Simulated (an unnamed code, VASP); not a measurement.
## Cross-check of BP between VASP and the unnamed code

One calculation is typed for both programs; each brings its own data sets and cutoff. How far apart do they land? The cell comes out of the VASP series on this material, whose earlier steps may have relaxed, scaled or displaced it; both programs get it as it stands.

Calculated with the unnamed code; plane waves, with VASP 6.6.1 beside it; relaxation of cell and atoms at LDA.

### Step 1. The starting structure

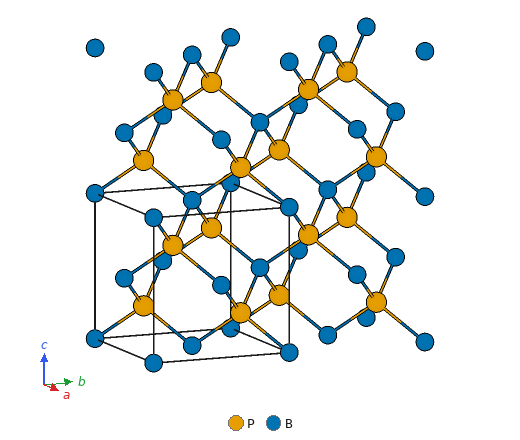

The starting structure, seen slightly off an axis (phosphorus orange, boron blue). 1×2×2 cells are drawn. This picture shows the conventional cell, with its axes. Bonds to atoms that aren't drawn are left out. Some periodic images of atoms are drawn too.

Coordinates:

```xyz
2
Lattice="0.0000 2.2450 2.2450 2.2450 0.0000 2.2450 2.2450 2.2450 0.0000" Properties=species:S:1:pos:R:3 pbc="T T T"
P     3.3675    3.3675    3.3675
B     0.0000    0.0000    0.0000
```

### Step 2. VASP: relaxation of cell and atoms, LDA

The relaxed volume is the usual yardstick between codes: its relative difference is about their pressure difference at one cell divided by the bulk modulus.

Lines of VASP's logs that name or quote its potential files are left out.

INCAR reads:

```
SYSTEM = BP
PREC = Accurate
ENCUT = 450
EDIFF = 1E-07
NELM = 100
ISMEAR = 0
SIGMA = 0.03
LREAL = .FALSE.
ALGO = Normal
GGA = CA
NBANDS = 10
LORBIT = 11
LWAVE = .FALSE.
LCHARG = .FALSE.
KPAR = 2
IBRION = 2
NSW = 50
ISIF = 3
EDIFFG = -0.002
```

POSCAR reads:

```
BP
1.0
    0.0000000000      2.2450226657      2.2450226657
    2.2450226657      0.0000000000      2.2450226657
    2.2450226657      2.2450226657      0.0000000000
P B
1 1
Direct
    0.7500000000      0.7500000000      0.7500000000
    0.0000000000      0.0000000000      0.0000000000
```

KPOINTS reads:

```
Automatic mesh
0
Gamma
8 8 8
0 0 0
```

PAW data sets: P and B (LDA family, release 64).

The run is started by

```sh
$ mpirun -np 2 vasp_std
```

Numbers of over 12 decimals in the logs are rounded to 6 here.

Output:

```text
[banner, memory and clock lines left out]
running    2 mpi-ranks, on    1 nodes
 distrk:  each k-point on    1 cores,    2 groups
 distr:  one band on    1 cores,    1 groups

 POSCAR found type information on POSCAR P B
 POSCAR found :  2 types and       2 ions
 LDA part: xc-table for (Slater(with rela. corr.)+CA(PZ))
 , standard interpolation
 POSCAR, INCAR and KPOINTS ok, starting setup
 FFT: planning ... GRIDC
 FFT: planning ... GRID_SOFT
 FFT: planning ... GRID
 WAVECAR not read
 entering main loop
       N       E                     dE             d eps       ncg     rms          rms(c)
DAV:   1     0.528424408697E+01    0.52842E+01   -0.36788E+03   580   0.636E+02
DAV:   2    -0.147786301609E+02   -0.20063E+02   -0.19327E+02   818   0.106E+02
DAV:   3    -0.152963822259E+02   -0.51775E+00   -0.51686E+00   692   0.150E+01
DAV:   4    -0.152985702312E+02   -0.21880E-02   -0.21878E-02   724   0.117E+00
DAV:   5    -0.152985804750E+02   -0.10244E-04   -0.10243E-04   708   0.729E-02    0.769E+00
DAV:   6    -0.145330103525E+02    0.76557E+00   -0.17782E+00   648   0.624E+00    0.407E+00
DAV:   7    -0.144099357710E+02    0.12307E+00   -0.29413E-01   728   0.290E+00    0.131E+00
DAV:   8    -0.143968471918E+02    0.13089E-01   -0.35430E-02   684   0.105E+00    0.245E-01
DAV:   9    -0.143968758405E+02   -0.28649E-04   -0.74218E-04   660   0.205E-01    0.161E-01
DAV:  10    -0.143968725389E+02    0.33017E-05   -0.13850E-04   646   0.707E-02    0.337E-02
DAV:  11    -0.143968744966E+02   -0.19577E-05   -0.67856E-06   736   0.139E-02    0.379E-02
DAV:  12    -0.143968741597E+02    0.33690E-06   -0.19234E-06   674   0.633E-03    0.881E-03
DAV:  13    -0.143968741664E+02   -0.67085E-08   -0.71643E-08   348   0.172E-03
   1 F= -.14396874E+02 E0= -.14396874E+02  d E =-.143969E+02
 curvature:   0.00 expect dE= 0.000E+00 dE for cont linesearch  0.000E+00
 trial: gam= 0.00000 g(F)=  0.545E-50 g(S)=  0.225E-06 ort = 0.000E+00 (trialstep = 0.100E+01)
 search vector abs. value=  0.225E-06
 reached required accuracy - stopping structural energy minimisation
```

From OUTCAR (step 2):

```text
ion  position               nearest neighbor table
   1  0.750  0.750  0.750-   2 1.94   2 1.94   2 1.94   2 1.94
   2  0.000  0.000  0.000-   1 1.94   1 1.94   1 1.94   1 1.94

  LATTYP: Found a face centered cubic cell.
 ALAT       =     4.4900453314

 Subroutine GETGRP returns: Found 24 space group operations
 (whereof 24 operations were pure point group operations)

The static configuration has the point symmetry T_d .

 Found     29 irreducible k-points:

   k-points           NKPTS =     29   k-points in BZ     NKDIM =     29   number of bands    NBANDS=     10

   dimension x,y,z NGX =    24 NGY =   24 NGZ =   24
   dimension x,y,z NGXF=    48 NGYF=   48 NGZF=   48

   ENCUT  =  450.0 eV  33.07 Ry    5.75 a.u.   5.49  5.49  5.49*2*pi/ulx,y,z

   NELECT =       8.0000    total number of electrons

 k-points in reciprocal lattice and weights: Automatic mesh
   0.00000000  0.00000000  0.00000000       0.002
   0.12500000  0.00000000  0.00000000       0.016
   0.25000000  0.00000000  0.00000000       0.016
   0.37500000  0.00000000  0.00000000       0.016
   0.50000000  0.00000000  0.00000000       0.008
   0.12500000  0.12500000  0.00000000       0.012
   0.25000000  0.12500000  0.00000000       0.047
   0.37500000  0.12500000  0.00000000       0.047
   0.50000000  0.12500000  0.00000000       0.047
[...]
-0.37500000  0.50000000  0.12500000       0.023
  -0.25000000  0.50000000  0.25000000       0.012

 average (electrostatic) potential at core
       1 -81.8952       2 -29.5432

 E-fermi :   7.9852

 k-point     1 :       0.0000    0.0000    0.0000
  band No.  band energies     occupation
      1      -7.8828      2.00000
      2       7.7915      2.00000
      3       7.7915      2.00000
      4       7.7915      2.00000
      5      11.2205      0.00000
      6      11.2205      0.00000
      7      11.2205      0.00000
      8      15.6507      0.00000
      9      19.2745      0.00000
    ...

 k-point     2 :       0.1250    0.0000    0.0000
  band No.  band energies     occupation
      1      -7.5946      2.00000
      2       5.9171      2.00000
      3       7.3537      2.00000
      4       7.3537      2.00000
      5      11.7903      0.00000
      6      11.8252      0.00000
      7      11.8252      0.00000
      8      16.3586      0.00000
      9      19.0911      0.00000
    ...

 k-point     3 :       0.2500    0.0000    0.0000
  band No.  band energies     occupation
      1      -6.7477      2.00000
      2       2.8737      2.00000
      3       6.6530      2.00000
      4       6.6530      2.00000
      5      11.9306      0.00000
      6      12.5929      0.00000
      7      12.5929      0.00000
      8      17.5692      0.00000
      9      18.8161      0.00000
    ...

  Total       -0.0017631     -0.0017631     -0.0017631      0.0000000      0.0000000      0.0000000
  in kB       -0.1248205     -0.1248205     -0.1248205      0.0000000      0.0000000      0.0000000
  external PRESSURE =      -0.1248205 kB  Pullay stress =       0.0000000 kB

  energy-cutoff  :      450.00
  volume of cell :       22.63
      direct lattice vectors                 reciprocal lattice vectors
     0.000000000  2.245022666  2.245022666    -0.222714901  0.222714901  0.222714901
     2.245022666  0.000000000  2.245022666     0.222714901 -0.222714901  0.222714901
     2.245022666  2.245022666  0.000000000     0.222714901  0.222714901 -0.222714901

 POSITION                                       TOTAL-FORCE (eV/Angst)
 -----------------------------------------------------------------------------------
      3.36753      3.36753      3.36753        -0.000000      0.000000      0.000000
      0.00000      0.00000      0.00000         0.000000     -0.000000     -0.000000
 -----------------------------------------------------------------------------------
    total drift:                               -0.000000     -0.000000     -0.000000

  FREE ENERGIE OF THE ION-ELECTRON SYSTEM (eV)
  ---------------------------------------------------
  free  energy   TOTEN  =       -14.3968741664 eV

  energy  without entropy=      -14.3968741664  energy(sigma->0) =      -14.39687417

 reached required accuracy - stopping structural energy minimisation

 total charge
# of ion       s       p       d       tot
------------------------------------------
    1        0.994   1.602   0.000   2.597
    2        0.668   1.320   0.000   1.988
--------------------------------------------------
tot          1.662   2.923   0.000   4.585

[... 3 further parts left out ...]
```

CONTCAR:

```
BP
   1.00000000000000
     0.0000000000000000    2.2450226657000001    2.2450226657000001
     2.2450226657000001    0.0000000000000000    2.2450226657000001
     2.2450226657000001    2.2450226657000001    0.0000000000000000
  P               B
     1     1
Direct
     0.7500000000000000    0.7500000000000000    0.7500000000000000
     0.0000000000000000    0.0000000000000000    0.0000000000000000
```

### Step 3. The unnamed code: relaxation of cell and atoms, LDA

The unnamed code runs on its default PAW (the set named soft_2) files.

The same cell, functional (in two slightly different forms), mesh and smearing now go to the unnamed code, which takes its cutoff from its data sets.

input.yaml reads:

```yaml
crystal:
  lattice:
    - [0.0, 2.2450226657, 2.2450226657]
    - [2.2450226657, 0.0, 2.2450226657]
    - [2.2450226657, 2.2450226657, 0.0]
  atoms:
    - { symbol: P, position: [0.75, 0.75, 0.75] }
    - { symbol: B, position: [0.0, 0.0, 0.0] }
hamiltonian:
  xc: lda
  pseudopotentials: { kind: paw }
kpoints:
  mp_grid: { grid: [8, 8, 8] }
scf:
  occupations: { method: gaussian, width: 0.03 }
relax:
  f_tol: 0.01
  max_steps: 60
  cell: { stress_tol: 0.05 }
output:
  forces: true
  stress: true
```

The run is started by

```sh
$ dft run input.yaml --threads 4 --pin off --max-ram 9216MiB --backend cpu --events-out ev --progress --plain --runs-dir out
```

Output:

```text
Engine: dft, x86_64-unknown-linux-gnu
Pseudopotentials: kind: paw
Pseudopotential: P, paw, valence charge 5, recommended cutoff 420 eV (normal), P.paw
Pseudopotential: B, paw, valence charge 3, recommended cutoff 420 eV (normal), B.paw
Functional definition: SPW92
  exchange = slater_x
  correlation = pw_c
Crystal: 2 atoms, lattice volume = 22.630 Å³
Basis set: ecut = 420 eV, 459 PW (Γ)
Bands: 8, of which v1, the nominal top of the filled ones, is band 4 counted from 1 (3 counted from 0)
Symmetry: 24 space group operations
Space group: F-43m (ITA 216), of the structure as read, at distance tolerance 2.8e-5 Å
k-points: 29 of 512 (time reversal used)
Non-local potential: P, projectors of the file, l = 0: 2, l = 1: 2, l = 2: 2
Non-local potential: B, projectors of the file, l = 0: 2, l = 1: 2, l = 2: 1
PAW form: soft (Blöchl's): semilocal exchange-correlation on the pseudo side does not see the compensation charge
PAW frozen core: P, regenerated for the run's functional, and the local potential with it (the file was generated under x = pbe(κ = 0.804, μ = 0.219515), c = pbe(β = 0.066725))
PAW frozen core: B, regenerated for the run's functional, and the local potential with it (the file was generated under x = pbe(κ = 0.804, μ = 0.219515), c = pbe(β = 0.066725))
PAW one-centre angular grid: P, 110 points (default); XC on 64 Gauss nodes
PAW one-centre angular grid: B, 110 points (default); XC on 64 Gauss nodes
Initial density: superposition of atomic densities (neutral atoms: chi_scale 0, normalization atom), corrected by the library's trained network
Initial wavefunctions: pseudopotential atomic-orbital guess
Functional: x = slater, c = lda
SCF iter   1: F=—  HF=-876.636711 eV  |F-HF|=—  |Δ(HF+E_count)|=         —  Δρ=5.33e-3  dr2=4.93e-3  ethr=1.77e-3  ⟨swp⟩=6.3  Hψ=2157  notcnv=0
preconditioner: auto → none  [insulator: Δε(μ)=1.174 eV  Ē_g=12.945 eV  σ=0.030 eV  W_gap=1.00  n_scr=0 (ndim 8)  ℏωp=22.1 eV  f_vac=0.000  D(μ)=0.00/eV (n_scr^D=0)  ε∞_Penn≈3.9]
SCF iter   2: F=—  HF=-876.635847 eV  |F-HF|=—  |Δ(HF+E_count)|=   8.63e-4  Δρ=2.37e-3  dr2=7.70e-4  ethr=6.17e-5  ⟨swp⟩=2.5  Hψ=628  notcnv=0
SCF iter   3: F=—  HF=-876.635676 eV  |F-HF|=—  |Δ(HF+E_count)|=   1.71e-4  Δρ=1.05e-3  dr2=1.17e-4  ethr=9.63e-6  ⟨swp⟩=2.2  Hψ=328  notcnv=0
SCF iter   4: F=—  HF=-876.635663 eV  |F-HF|=—  |Δ(HF+E_count)|=   1.31e-5  Δρ=4.66e-4  dr2=2.45e-5  ethr=1.46e-6  ⟨swp⟩=1.0  Hψ=232  notcnv=0
SCF iter   5: F=—  HF=-876.635658 eV  |F-HF|=—  |Δ(HF+E_count)|=   5.01e-6  Δρ=1.08e-4  dr2=1.67e-6  ethr=3.07e-7  ⟨swp⟩=1.0  Hψ=232  notcnv=0
SCF iter   6: F=-876.635658 eV  HF=-876.635658 eV  |F-HF|=3.80e-8  |Δ(HF+E_count)|=   2.98e-7  Δρ=1.53e-5  dr2=5.61e-8  ethr=1.25e-9  ⟨swp⟩=3.1  Hψ=916  notcnv=0
SCF 1 converged in 6 iterations: F = -876.635658 eV  dr2 = 5.61e-8
  greatest PAW one-centre occupation: 0.772 electrons in one spin orbital (limit 2), on the P atom at site 0 (counted from 0), in its partial waves of l = 0
relax step   1: F+E_penalty+E_count = -876.63565768 eV  Δ(F+E_penalty+E_count) = +0.000e0 eV  max|allowed force component| = 3.146e-16 eV/Å  Δτ_max = 0.0000 Å  P = +0.068 GPa  Ω = 22.630 Å³  (6 SCF iters, dr2 threshold 1.00e-7 eV, accepted)
[...]
relax step   2: F+E_penalty+E_count = -876.63565390 eV  Δ(F+E_penalty+E_count) = +3.775e-6 eV  max|allowed force component| = 2.128e-16 eV/Å  Δτ_max = 0.0000 Å  P = +0.030 GPa  Ω = 22.635 Å³  energy of the carried Pulay correction = -5.230e-6 eV  (3 SCF iters, dr2 threshold 1.17e-8 eV, accepted)
[...]
relax step   3: F+E_penalty+E_count = -876.63569878 eV  Δ(F+E_penalty+E_count) = -4.488e-5 eV  max|allowed force component| = 1.665e-16 eV/Å  Δτ_max = 0.0000 Å  P = +0.031 GPa  Ω = 22.635 Å³  stress off target by 3.05e-2 GPa  SCF on the basis re-selected at this cell (its energy is not comparable with the rows above)  (5 SCF iters)
basis re-selected at this cell: Δ(F+E_penalty+E_count) = -4.488e-5 eV, ΔP = +0.000 GPa vs the last step (what re-selecting the basis moved, of the pressure what is left beyond the Pulay correction that the steps carried, after the strain that the cell walked since its last selection, with what the two solves' SCF thresholds leave and, on support functions, any second-order correction that the steps lacked; it is no m [...]
SCF converged after 5 iterations
Free energy (F): -876.635699 eV
Harris-Foulkes:  -876.635699 eV  (|F-HF|=3.30e-12)
Internal energy: -876.635699 eV  (E = F + TS)
E sigma→0 (E₀):  -876.635699 eV
Fermi energy:    10.082402 eV
--- Per-component energies (eV) ---
  E_band       = 23.249697
  E_kinetic    = 123.655830
  E_local      = -67.905596  (includes V_loc(G=0)·N_el)
  E_nonlocal   = 47.113976
  E_hartree    = 16.586797
  E_xc         = -94.960083
  E_vxc        = -101.260331  (∫ρ·V_xc dr)
  E_paw        = -612.769326  (= ΣΔE_a)
  E_vpaw       = -11.527762  (= ΣTr[D̂ρ^β])
  E_aug_tail   = -0.000000  (compensation charges beyond the density's cutoff)
  E_ewald      = -288.520482
  E_core_change = 0.163186  (= ΣΔE_core)
  E_smearing   = -0.000000  (= −TS)
  E_closure    = 0.000000  (closes the sum)
  Σ components = -876.635699   (vs F -876.635699, Δ=0.00e0)
--- Forces (eV/Å), atoms counted from 1 ---
  atom   1  P      0.00000000     0.00000000     0.00000000
  atom   2  B     -0.00000000     0.00000000     0.00000000
  max |Σ_I F_I| component: 7.40e-17 eV/Å
--- Stress (GPa, compression-positive) ---
        0.030543       0.000000      -0.000000
        0.000000       0.030543       0.000000
        0.000000       0.000000       0.030543
  P = ⅓ Tr σ = 0.0305 GPa (0.305 kbar)
--- Relaxed structure (2 steps of the walk, 2 accepted, 1 SCFs on fresh bases) ---
  F+E_penalty+E_count = -876.63569878 eV   max|allowed force component| = 1.665e-16 eV/Å   (the final SCF, on the basis selected at the relaxed cell)
  cell:  # Å, volume = 22.6351 Å³
    - [0.0, 2.245179, 2.245179]
    - [2.245179, 0, 2.245179]
    - [2.245179, 2.245179, 0]
  atoms:
    - { symbol: P, position: [0.750000, 0.750000, 0.750000] }
    - { symbol: B, position: [0, 0, 0] }
```

It took 0.64 s on 4 threads of Intel Xeon 6975P-C (Granite Rapids), shared host; peak memory 0.33 GiB; 1.4 s of CPU time.

### Step 4. Differences

Known differences besides the PAW data sets themselves: the two LDA forms differ slightly; both relaxations stop at a tolerance, which leaves soft axes loose, and VASP keeps its plane-wave basis; the cutoff is 420 eV in the unnamed code and 450 eV in VASP; the unnamed code makes its cores anew for this functional, VASP keeps those of its LDA data sets; the unnamed code adds a Pulay correction to the stress that steers its cell, VASP none. Total energies have different zeros and are not compared.

The two programs side by side:

| quantity | unnamed code | VASP | difference |
| --- | --- | --- | --- |
| volume (Å³) | 22.64 | 22.63 | +0.02 % |
| edge a after relaxation, in the typed setting (Å) | 3.175 | 3.175 | +0.01 % |

The walks stopped with 0.03 GPa left in the unnamed code and -0.01 GPa in VASP; each walk ends within a tolerance, so the volume difference is uncertain by about these residues over the bulk modulus, most in soft cells.

### Step 5. Results

| Item | Value |
| --- | --- |
| difference in volume (relaxation of cell and atoms, LDA) | 0.021 % |

The difference in volume is 0.021 % (relaxation of cell and atoms, LDA), within the 1.2 % picked in this series as the mark of a large difference, as far as the stopping tolerances let one tell. Differences of this kind measure data sets and numerical settings, not the functional's error against experiment.

[Lines on the potential files, build, host, timing and source positions are cut from VASP's logs without a mark.]

[Logs are printed without paths, hosts, clocks, repeated set-up lines and the standing remarks that a program may print on its own settings, such as how far it seeks lower states.]

[Hosts, paths, dates, database ids (printed as entryN), source tags and the programs' standing remarks are cut or masked in the printed files.]
